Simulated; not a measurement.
# CH3Ga (triplet): PBE, r2SCAN, B97M-V, PBE0, B3LYP over vertical spin and charge gaps and displaced geometries, cc-pVDZ

Aim: run CH3Ga (triplet) with these functionals over vertical spin and charge gaps and displaced geometries, and hold them against the top wave-function level at the same points.

Method: cc-pVDZ, all electrons in the functionals; program: unnamed code, Gaussian basis.

Plan: PBE, r2SCAN, B97M-V, PBE0, B3LYP, at charge 0, triplet; charge 0, singlet; charge 0, quintet; charge 1, doublet; charge 1, quartet; displaced geometry v1; displaced geometry v2 (not every functional at every point).

20 further runs of the same task are left out: 2 for a known fault of the program, 7 that didn't finish, 11 set aside as unsound or not needed. Runs told in other sessions of the task aren't counted.

### Step 1. The system

The geometry is a PBE0/def2-TZVP stationary point (not a proven minimum). No spin-orbit coupling is included. The filled d shell of Ga may be among the frozen orbitals whatever the setting's name suggests.

5 atoms, charge 0, spin multiplicity 3.

Atoms are counted from 1 here; the program's logs count them from 0.

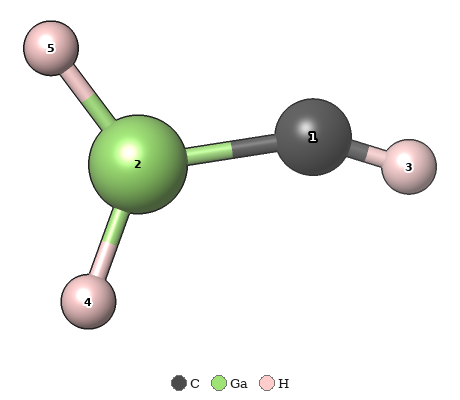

The geometry (carbon dark grey, gallium green, hydrogen pink); atoms are numbered from 1 in the order of the file.

No dispersion term is added; B97M-V holds VV10 nonlocal correlation. B3LYP takes the VWN-RPA correlation.

The geometry shown and the zero of energy belong to the point charge 0, triplet. The yardstick, UCCSDT(Q), and other wave-function levels (R restricted, U unrestricted, valence and pair active spaces) come from earlier runs.

### Step 2. PBE, charge 0, triplet

File in.yaml:

```yaml
crystal:
  periodic: [false, false, false]
  atoms:
    - {symbol: C, position_ang: [0.000000, -0.088918, 1.623428]}
    - {symbol: Ga, position_ang: [0.000000, 0.009148, -0.287682]}
    - {symbol: H, position_ang: [0.000000, 0.334283, 2.622499]}
    - {symbol: H, position_ang: [0.000000, 1.420032, -0.970828]}
    - {symbol: H, position_ang: [0.000000, -1.327540, -1.096565]}
basis:
  gaussian: {orbitals: cc-pVDZ}
magnetization: {spin_polarized: true, initial_magnetization: 2}
hamiltonian: {xc: {name: PBE}}
output: {orbitals: {seedname: orbitals}}
```

The run is started by

```bash
$ dft run in.yaml --threads 1 --pin off --events-out ev --progress --plain --max-ram 2393MiB
```

What it wrote (excerpt; [...] marks lines left out):

```text
Functional definition: PBE
  name "PBE"
  cite "Perdew, Burke & Ernzerhof, Phys. Rev. Lett. 77, 3865 (1996) doi:10.1103/PhysRevLett.77.3865"
  parent pbe
[...]
732 factors; their error is unknown
[...]
mean field -53449.11312685 eV, -1964.2186783018 hartree, gradient 5.6e-6 eV, S^2 2.007172; 0 other end points of the search recorded, 0 dependent functions left out
reference -53449.11316393 eV, -1964.2186796642 hartree; 21, 19 occupied and 35, 37 virtual orbitals, 732 factors
Total energy: -53449.11316393 eV, -1964.2186796642 hartree
```

It took 0.72 s on 1 thread of Intel Xeon 6975P-C, shared host.

From the report: ⟨S²⟩ of the determinant 2.007 (pure triplet: 2.00).

### Step 3. PBE, charge 0, singlet

Edit in.yaml of step 2 so:

```diff
@@ -10,3 +10,3 @@
   gaussian: {orbitals: cc-pVDZ}
-magnetization: {spin_polarized: true, initial_magnetization: 2}
+magnetization: {spin_polarized: true, initial_magnetization: 0}
 hamiltonian: {xc: {name: PBE}}
```

Same command.

What it wrote (excerpt; [...] marks lines left out):

```text
Functional definition: PBE
  name "PBE"
  cite "Perdew, Burke & Ernzerhof, Phys. Rev. Lett. 77, 3865 (1996) doi:10.1103/PhysRevLett.77.3865"
  parent pbe
[...]
732 factors; their error is unknown
[...]
mean field -53448.74696406 eV, -1964.2052220673 hartree, gradient 6.0e-6 eV, S^2 0.941901; 10 other end points of the search recorded, 0 dependent functions left out
reference -53448.74700069 eV, -1964.2052234134 hartree; 20, 20 occupied and 36, 36 virtual orbitals, 732 factors
Total energy: -53448.74700069 eV, -1964.2052234134 hartree
```

Run time: 5.5 s. Hardware: 1 thread of Intel Xeon 6975P-C, shared host.

From the report: ⟨S²⟩ of the determinant 0.942 (pure singlet: 0.00). The determinant of PBE (⟨S²⟩ 0.94) is far from a pure spin state, so its energy mixes those of several spin states; that is harmless only where they are near-degenerate.

From charge 0, triplet: +8.4 kcal/mol.

### Step 4. PBE, charge 0, quintet

Edit in.yaml of step 3 so:

```diff
@@ -10,3 +10,3 @@
   gaussian: {orbitals: cc-pVDZ}
-magnetization: {spin_polarized: true, initial_magnetization: 0}
+magnetization: {spin_polarized: true, initial_magnetization: 4}
 hamiltonian: {xc: {name: PBE}}
```

Same command.

What it wrote (excerpt; [...] marks lines left out):

```text
Functional definition: PBE
  name "PBE"
  cite "Perdew, Burke & Ernzerhof, Phys. Rev. Lett. 77, 3865 (1996) doi:10.1103/PhysRevLett.77.3865"
  parent pbe
[...]
732 factors; their error is unknown
[...]
mean field -53443.58853519 eV, -1964.0156533027 hartree, gradient 1.1e-5 eV, S^2 6.009810; 7 other end points of the search recorded, 0 dependent functions left out
reference -53443.58857713 eV, -1964.0156548442 hartree; 22, 18 occupied and 34, 38 virtual orbitals, 732 factors
Total energy: -53443.58857713 eV, -1964.0156548442 hartree
```

It took 3.7 s on 1 thread of Intel Xeon 6975P-C, shared host.

From the report: ⟨S²⟩ of the determinant 6.010 (pure quintet: 6.00).

From charge 0, triplet: +127.4 kcal/mol.

### Step 5. PBE, charge 1, doublet

Edit in.yaml of step 4 so:

```diff
@@ -10,3 +10,4 @@
   gaussian: {orbitals: cc-pVDZ}
-magnetization: {spin_polarized: true, initial_magnetization: 4}
+total_charge: 1
+magnetization: {spin_polarized: true, initial_magnetization: 1}
 hamiltonian: {xc: {name: PBE}}
```

Same command.

What it wrote (excerpt; [...] marks lines left out):

```text
Functional definition: PBE
  name "PBE"
  cite "Perdew, Burke & Ernzerhof, Phys. Rev. Lett. 77, 3865 (1996) doi:10.1103/PhysRevLett.77.3865"
  parent pbe
[...]
732 factors; their error is unknown
[...]
mean field -53440.01991404 eV, -1963.8845088944 hartree, gradient 6.1e-5 eV, S^2 0.847554; 6 other end points of the search recorded, 0 dependent functions left out
reference -53440.01995089 eV, -1963.8845102488 hartree; 20, 19 occupied and 36, 37 virtual orbitals, 732 factors
Total energy: -53440.01995089 eV, -1963.8845102488 hartree
```

Run time: 3.3 s. Hardware: 1 thread of Intel Xeon 6975P-C, shared host.

From the report: ⟨S²⟩ of the determinant 0.848 (pure doublet: 0.75).

From charge 0, triplet: +209.7 kcal/mol.

### Step 6. PBE, charge 1, quartet

Edit in.yaml of step 5 so:

```diff
@@ -11,3 +11,3 @@
 total_charge: 1
-magnetization: {spin_polarized: true, initial_magnetization: 1}
+magnetization: {spin_polarized: true, initial_magnetization: 3}
 hamiltonian: {xc: {name: PBE}}
```

Same command.

What it wrote (excerpt; [...] marks lines left out):

```text
Functional definition: PBE
  name "PBE"
  cite "Perdew, Burke & Ernzerhof, Phys. Rev. Lett. 77, 3865 (1996) doi:10.1103/PhysRevLett.77.3865"
  parent pbe
[...]
732 factors; their error is unknown
[...]
mean field -53438.21222498 eV, -1963.8180775467 hartree, gradient 1.6e-5 eV, S^2 3.762287; 3 other end points of the search recorded, 0 dependent functions left out
reference -53438.21226375 eV, -1963.8180789714 hartree; 21, 18 occupied and 35, 38 virtual orbitals, 732 factors
Total energy: -53438.21226375 eV, -1963.8180789714 hartree
```

It took 1.7 s on 1 thread of Intel Xeon 6975P-C, shared host.

From the report: ⟨S²⟩ of the determinant 3.762 (pure quartet: 3.75).

From charge 0, triplet: +251.4 kcal/mol.

### Step 7. PBE, displaced geometry v1

File in.yaml:

```yaml
crystal:
  periodic: [false, false, false]
  atoms:
    - {symbol: C, position_ang: [0.001952, -0.075878, 1.634425]}
    - {symbol: Ga, position_ang: [0.001119, 0.006046, -0.287838]}
    - {symbol: H, position_ang: [0.049083, 0.390491, 2.579729]}
    - {symbol: H, position_ang: [-0.053694, 1.413426, -0.983795]}
    - {symbol: H, position_ang: [-0.096078, -1.317967, -1.161022]}
basis:
  gaussian: {orbitals: cc-pVDZ}
magnetization: {spin_polarized: true, initial_magnetization: 2}
hamiltonian: {xc: {name: PBE}}
output: {orbitals: {seedname: orbitals}}
```

The command is unchanged.

What it wrote (excerpt; [...] marks lines left out):

```text
Functional definition: PBE
  name "PBE"
  cite "Perdew, Burke & Ernzerhof, Phys. Rev. Lett. 77, 3865 (1996) doi:10.1103/PhysRevLett.77.3865"
  parent pbe
[...]
732 factors; their error is unknown
[...]
mean field -53449.06476746 eV, -1964.2169011267 hartree, gradient 1.2e-5 eV, S^2 2.007040; 0 other end points of the search recorded, 0 dependent functions left out
reference -53449.06480439 eV, -1964.2169024840 hartree; 21, 19 occupied and 35, 37 virtual orbitals, 732 factors
Total energy: -53449.06480439 eV, -1964.2169024840 hartree
```

Run time: 0.69 s. Hardware: 1 thread of Intel Xeon 6975P-C, shared host.

From the report: ⟨S²⟩ of the determinant 2.007 (pure triplet: 2.00).

From charge 0, triplet: +1.1 kcal/mol.

### Step 8. PBE, displaced geometry v2

File in.yaml:

```yaml
crystal:
  periodic: [false, false, false]
  atoms:
    - {symbol: C, position_ang: [0.138026, -0.093407, 1.614560]}
    - {symbol: Ga, position_ang: [-0.026848, 0.013033, -0.284957]}
    - {symbol: H, position_ang: [0.049772, 0.305744, 2.617044]}
    - {symbol: H, position_ang: [0.132881, 1.336224, -0.958069]}
    - {symbol: H, position_ang: [0.029822, -1.430481, -1.186689]}
basis:
  gaussian: {orbitals: cc-pVDZ}
magnetization: {spin_polarized: true, initial_magnetization: 2}
hamiltonian: {xc: {name: PBE}}
output: {orbitals: {seedname: orbitals}}
```

The command is unchanged.

What it wrote (excerpt; [...] marks lines left out):

```text
Functional definition: PBE
  name "PBE"
  cite "Perdew, Burke & Ernzerhof, Phys. Rev. Lett. 77, 3865 (1996) doi:10.1103/PhysRevLett.77.3865"
  parent pbe
[...]
732 factors; their error is unknown
[...]
mean field -53448.92510205 eV, -1964.2117685177 hartree, gradient 5.2e-5 eV, S^2 2.007170; 0 other end points of the search recorded, 0 dependent functions left out
reference -53448.92513898 eV, -1964.2117698749 hartree; 21, 19 occupied and 35, 37 virtual orbitals, 732 factors
Total energy: -53448.92513898 eV, -1964.2117698749 hartree
```

Wall time 0.69 s (1 thread of Intel Xeon 6975P-C, shared host).

From the report: ⟨S²⟩ of the determinant 2.007 (pure triplet: 2.00).

From charge 0, triplet: +4.3 kcal/mol.

### Step 9. r2SCAN, charge 0, triplet

File in.yaml:

```yaml
crystal:
  periodic: [false, false, false]
  atoms:
    - {symbol: C, position_ang: [0.000000, -0.088918, 1.623428]}
    - {symbol: Ga, position_ang: [0.000000, 0.009148, -0.287682]}
    - {symbol: H, position_ang: [0.000000, 0.334283, 2.622499]}
    - {symbol: H, position_ang: [0.000000, 1.420032, -0.970828]}
    - {symbol: H, position_ang: [0.000000, -1.327540, -1.096565]}
basis:
  gaussian: {orbitals: cc-pVDZ}
magnetization: {spin_polarized: true, initial_magnetization: 2}
hamiltonian: {xc: {name: r2SCAN}}
output: {forces: true}
```

Launched as before.

What it wrote:

```text
Functional definition: r2SCAN
  name "r2SCAN"
  cite "Furness, Kaplan, Ning, Perdew & Sun, J. Phys. Chem. Lett. 11, 8208 (2020) doi:10.1021/acs.jpclett.0c02405"
  cite "Furness, Kaplan, Ning, Perdew & Sun, J. Phys. Chem. Lett. 11, 9248 (2020) doi:10.1021/acs.jpclett.0c03077"
  parent r2scan
  parameter k0 = 0.174
  parameter k1 = 0.065
  parameter a1 = 4.9479
  exchange = r2scan_x(k0 = k0, k1 = k1, a1 = a1)
  correlation = r2scan_c
732 factors; their error is unknown
mean field evaluation 1: about -53455.6234 eV, gradient 2.0e1 eV
mean field evaluation 2: about -53452.6820 eV, gradient 2.7e1 eV
mean field evaluation 4: about -53457.9068 eV, gradient 9.0e-1 eV
mean field evaluation 8: about -53457.8991 eV, gradient 2.0e-2 eV
mean field evaluation 16: about -53457.8991 eV, gradient 3.2e-5 eV
mean field -53457.89905526 eV, -1964.5415552155 hartree, gradient 3.2e-5 eV, S^2 2.013959; 0 other end points of the search recorded, 0 dependent functions left out
the calculation of the forces begins
reference -53457.89906897 eV, -1964.5415557193 hartree; 21, 19 occupied and 35, 37 virtual orbitals, 732 factors
Total energy: -53457.89906897 eV, -1964.5415557193 hartree
Atom 0 at     0.000000    -0.088918     1.623428 Å, force     0.000000    -0.171287    -0.378589 eV/Å
Atom 1 at     0.000000     0.009148    -0.287682 Å, force     0.000000     0.003958    -0.051326 eV/Å
Atom 2 at     0.000000     0.334283     2.622499 Å, force    -0.000000     0.164297     0.377235 eV/Å
Atom 3 at     0.000000     1.420032    -0.970828 Å, force    -0.000000    -0.045151     0.019397 eV/Å
Atom 4 at     0.000000    -1.327540    -1.096565 Å, force    -0.000000     0.048183     0.033284 eV/Å
Dipole moment:    -0.000000     0.065004     0.069565 e Å
```

Run time: 2.1 s. Hardware: 1 thread of Intel Xeon 6975P-C, shared host.

From the report: ⟨S²⟩ of the determinant 2.014 (pure triplet: 2.00).

### Step 10. r2SCAN, charge 0, singlet

Edit in.yaml of step 9 so:

```diff
@@ -10,4 +10,3 @@
   gaussian: {orbitals: cc-pVDZ}
-magnetization: {spin_polarized: true, initial_magnetization: 2}
+magnetization: {spin_polarized: true, initial_magnetization: 0}
 hamiltonian: {xc: {name: r2SCAN}}
-output: {forces: true}
```

The command is unchanged.

What it wrote (excerpt; [...] marks lines left out):

```text
Functional definition: r2SCAN
  name "r2SCAN"
  cite "Furness, Kaplan, Ning, Perdew & Sun, J. Phys. Chem. Lett. 11, 8208 (2020) doi:10.1021/acs.jpclett.0c02405"
  cite "Furness, Kaplan, Ning, Perdew & Sun, J. Phys. Chem. Lett. 11, 9248 (2020) doi:10.1021/acs.jpclett.0c03077"
  parent r2scan
[...]
732 factors; their error is unknown
[...]
mean field -53457.53983058 eV, -1964.5283539518 hartree, gradient 7.6e-6 eV, S^2 0.972989; 8 other end points of the search recorded, 0 dependent functions left out
reference -53457.53984412 eV, -1964.5283544495 hartree; 20, 20 occupied and 36, 36 virtual orbitals, 732 factors
Total energy: -53457.53984412 eV, -1964.5283544495 hartree
```

Run time: 12 s. Hardware: 1 thread of Intel Xeon 6975P-C, shared host.

From the report: ⟨S²⟩ of the determinant 0.973 (pure singlet: 0.00). The determinant of r2SCAN (⟨S²⟩ 0.97) is far from a pure spin state, so its energy mixes those of several spin states; that is harmless only where they are near-degenerate.

From charge 0, triplet: +8.3 kcal/mol.

### Step 11. r2SCAN, charge 0, quintet

Edit in.yaml of step 10 so:

```diff
@@ -10,3 +10,4 @@
   gaussian: {orbitals: cc-pVDZ}
-magnetization: {spin_polarized: true, initial_magnetization: 0}
+magnetization: {spin_polarized: true, initial_magnetization: 4}
 hamiltonian: {xc: {name: r2SCAN}}
+output: {forces: true}
```

Launched as before.

What it wrote:

```text
Functional definition: r2SCAN
  name "r2SCAN"
  cite "Furness, Kaplan, Ning, Perdew & Sun, J. Phys. Chem. Lett. 11, 8208 (2020) doi:10.1021/acs.jpclett.0c02405"
  cite "Furness, Kaplan, Ning, Perdew & Sun, J. Phys. Chem. Lett. 11, 9248 (2020) doi:10.1021/acs.jpclett.0c03077"
  parent r2scan
  parameter k0 = 0.174
  parameter k1 = 0.065
  parameter a1 = 4.9479
  exchange = r2scan_x(k0 = k0, k1 = k1, a1 = a1)
  correlation = r2scan_c
732 factors; their error is unknown
mean field evaluation 1: about -53449.9832 eV, gradient 2.0e1 eV
mean field evaluation 2: about -53442.8091 eV, gradient 3.3e1 eV
mean field evaluation 4: about -53451.9514 eV, gradient 5.9e0 eV
mean field evaluation 8: about -53452.3522 eV, gradient 1.1e0 eV
mean field evaluation 16: about -53452.3517 eV, gradient 4.8e-3 eV
mean field evaluation 32: about -53450.6377 eV, gradient 3.4e0 eV
mean field evaluation 64: about -53452.2533 eV, gradient 2.8e0 eV
mean field -53452.35168724 eV, -1964.3376932009 hartree, gradient 1.6e-6 eV, S^2 6.020787; 6 other end points of the search recorded, 0 dependent functions left out
the calculation of the forces begins
reference -53452.35170212 eV, -1964.3376937478 hartree; 22, 18 occupied and 34, 38 virtual orbitals, 732 factors
Total energy: -53452.35170212 eV, -1964.3376937478 hartree
Atom 0 at     0.000000    -0.088918     1.623428 Å, force     0.000000    -1.106314     0.947379 eV/Å
Atom 1 at     0.000000     0.009148    -0.287682 Å, force    -0.000000     1.538759     0.845653 eV/Å
Atom 2 at     0.000000     0.334283     2.622499 Å, force    -0.000000     0.354129     0.252415 eV/Å
Atom 3 at     0.000000     1.420032    -0.970828 Å, force    -0.000000    -0.032999    -1.155529 eV/Å
Atom 4 at     0.000000    -1.327540    -1.096565 Å, force    -0.000000    -0.753575    -0.889918 eV/Å
Dipole moment:    -0.000000    -0.095221    -0.115481 e Å
```

It took 6.5 s on 1 thread of Intel Xeon 6975P-C, shared host.

From the report: ⟨S²⟩ of the determinant 6.021 (pure quintet: 6.00).

From charge 0, triplet: +127.9 kcal/mol.

### Step 12. r2SCAN, charge 1, doublet

Edit in.yaml of step 11 so:

```diff
@@ -10,3 +10,4 @@
   gaussian: {orbitals: cc-pVDZ}
-magnetization: {spin_polarized: true, initial_magnetization: 4}
+total_charge: 1
+magnetization: {spin_polarized: true, initial_magnetization: 1}
 hamiltonian: {xc: {name: r2SCAN}}
```

Launched as before.

What it wrote:

```text
Functional definition: r2SCAN
  name "r2SCAN"
  cite "Furness, Kaplan, Ning, Perdew & Sun, J. Phys. Chem. Lett. 11, 8208 (2020) doi:10.1021/acs.jpclett.0c02405"
  cite "Furness, Kaplan, Ning, Perdew & Sun, J. Phys. Chem. Lett. 11, 9248 (2020) doi:10.1021/acs.jpclett.0c03077"
  parent r2scan
  parameter k0 = 0.174
  parameter k1 = 0.065
  parameter a1 = 4.9479
  exchange = r2scan_x(k0 = k0, k1 = k1, a1 = a1)
  correlation = r2scan_c
732 factors; their error is unknown
mean field evaluation 1: about -53434.1148 eV, gradient 4.6e1 eV
mean field evaluation 2: about -53368.7606 eV, gradient 7.7e1 eV
mean field evaluation 4: about -53448.4215 eV, gradient 4.2e0 eV
mean field evaluation 8: about -53448.5726 eV, gradient 3.4e-1 eV
mean field evaluation 16: about -53448.5614 eV, gradient 3.3e-3 eV
mean field evaluation 32: about -53448.5592 eV, gradient 1.4e-1 eV
mean field evaluation 64: about -53448.5614 eV, gradient 2.3e-5 eV
mean field -53448.56141285 eV, -1964.1984031859 hartree, gradient 2.3e-5 eV, S^2 0.877189; 7 other end points of the search recorded, 0 dependent functions left out
the calculation of the forces begins
reference -53448.56142573 eV, -1964.1984036595 hartree; 20, 19 occupied and 36, 37 virtual orbitals, 732 factors
Total energy: -53448.56142573 eV, -1964.1984036595 hartree
Atom 0 at     0.000000    -0.088918     1.623428 Å, force    -0.000000     1.291742    -0.802841 eV/Å
Atom 1 at     0.000000     0.009148    -0.287682 Å, force    -0.000000    -1.113374    -0.565187 eV/Å
Atom 2 at     0.000000     0.334283     2.622499 Å, force     0.000000    -0.475955     0.999419 eV/Å
Atom 3 at     0.000000     1.420032    -0.970828 Å, force     0.000000     0.138401     0.345495 eV/Å
Atom 4 at     0.000000    -1.327540    -1.096565 Å, force     0.000000     0.159186     0.023114 eV/Å
Dipole moment:    -0.000000     0.113730     0.542699 e Å
```

It took 7.5 s on 1 thread of Intel Xeon 6975P-C, shared host.

From the report: ⟨S²⟩ of the determinant 0.877 (pure doublet: 0.75).

From charge 0, triplet: +215.3 kcal/mol.

### Step 13. r2SCAN, charge 1, quartet

Edit in.yaml of step 12 so:

```diff
@@ -11,4 +11,3 @@
 total_charge: 1
-magnetization: {spin_polarized: true, initial_magnetization: 1}
+magnetization: {spin_polarized: true, initial_magnetization: 3}
 hamiltonian: {xc: {name: r2SCAN}}
-output: {forces: true}
```

Same command.

What it wrote (excerpt; [...] marks lines left out):

```text
Functional definition: r2SCAN
  name "r2SCAN"
  cite "Furness, Kaplan, Ning, Perdew & Sun, J. Phys. Chem. Lett. 11, 8208 (2020) doi:10.1021/acs.jpclett.0c02405"
  cite "Furness, Kaplan, Ning, Perdew & Sun, J. Phys. Chem. Lett. 11, 9248 (2020) doi:10.1021/acs.jpclett.0c03077"
  parent r2scan
[...]
732 factors; their error is unknown
[...]
mean field -53446.87920915 eV, -1964.1365833402 hartree, gradient 2.2e-5 eV, S^2 3.776673; 3 other end points of the search recorded, 0 dependent functions left out
reference -53446.87922288 eV, -1964.1365838448 hartree; 21, 18 occupied and 35, 38 virtual orbitals, 732 factors
Total energy: -53446.87922288 eV, -1964.1365838448 hartree
```

Run time: 3.9 s. Hardware: 1 thread of Intel Xeon 6975P-C, shared host.

From the report: ⟨S²⟩ of the determinant 3.777 (pure quartet: 3.75).

From charge 0, triplet: +254.1 kcal/mol.

### Step 14. r2SCAN, displaced geometry v1

File in.yaml:

```yaml
crystal:
  periodic: [false, false, false]
  atoms:
    - {symbol: C, position_ang: [0.001952, -0.075878, 1.634425]}
    - {symbol: Ga, position_ang: [0.001119, 0.006046, -0.287838]}
    - {symbol: H, position_ang: [0.049083, 0.390491, 2.579729]}
    - {symbol: H, position_ang: [-0.053694, 1.413426, -0.983795]}
    - {symbol: H, position_ang: [-0.096078, -1.317967, -1.161022]}
basis:
  gaussian: {orbitals: cc-pVDZ}
magnetization: {spin_polarized: true, initial_magnetization: 2}
hamiltonian: {xc: {name: r2SCAN}}
output: {forces: true}
```

Same command.

What it wrote:

```text
Functional definition: r2SCAN
  name "r2SCAN"
  cite "Furness, Kaplan, Ning, Perdew & Sun, J. Phys. Chem. Lett. 11, 8208 (2020) doi:10.1021/acs.jpclett.0c02405"
  cite "Furness, Kaplan, Ning, Perdew & Sun, J. Phys. Chem. Lett. 11, 9248 (2020) doi:10.1021/acs.jpclett.0c03077"
  parent r2scan
  parameter k0 = 0.174
  parameter k1 = 0.065
  parameter a1 = 4.9479
  exchange = r2scan_x(k0 = k0, k1 = k1, a1 = a1)
  correlation = r2scan_c
732 factors; their error is unknown
mean field evaluation 1: about -53455.4825 eV, gradient 2.0e1 eV
mean field evaluation 2: about -53452.1891 eV, gradient 2.8e1 eV
mean field evaluation 4: about -53457.8563 eV, gradient 9.9e-1 eV
mean field evaluation 8: about -53457.8500 eV, gradient 2.2e-2 eV
mean field -53457.85004287 eV, -1964.5397540432 hartree, gradient 4.8e-5 eV, S^2 2.013726; 0 other end points of the search recorded, 0 dependent functions left out
the calculation of the forces begins
reference -53457.85005653 eV, -1964.5397545452 hartree; 21, 19 occupied and 35, 37 virtual orbitals, 732 factors
Total energy: -53457.85005653 eV, -1964.5397545452 hartree
Atom 0 at     0.001952    -0.075878     1.634425 Å, force     0.009152    -0.737721    -1.697969 eV/Å
Atom 1 at     0.001119     0.006046    -0.287838 Å, force    -0.271227    -0.214491    -0.155898 eV/Å
Atom 2 at     0.049083     0.390491     2.579729 Å, force     0.061709     0.706524     1.479086 eV/Å
Atom 3 at    -0.053694     1.413426    -0.983795 Å, force     0.091577    -0.037150     0.064172 eV/Å
Atom 4 at    -0.096078    -1.317967    -1.161022 Å, force     0.108789     0.282838     0.310609 eV/Å
Dipole moment:     0.037848     0.069006     0.084740 e Å
```

Wall time 2 s (1 thread of Intel Xeon 6975P-C, shared host).

From the report: ⟨S²⟩ of the determinant 2.014 (pure triplet: 2.00).

From charge 0, triplet: +1.1 kcal/mol.

[end of part 1 of 3]
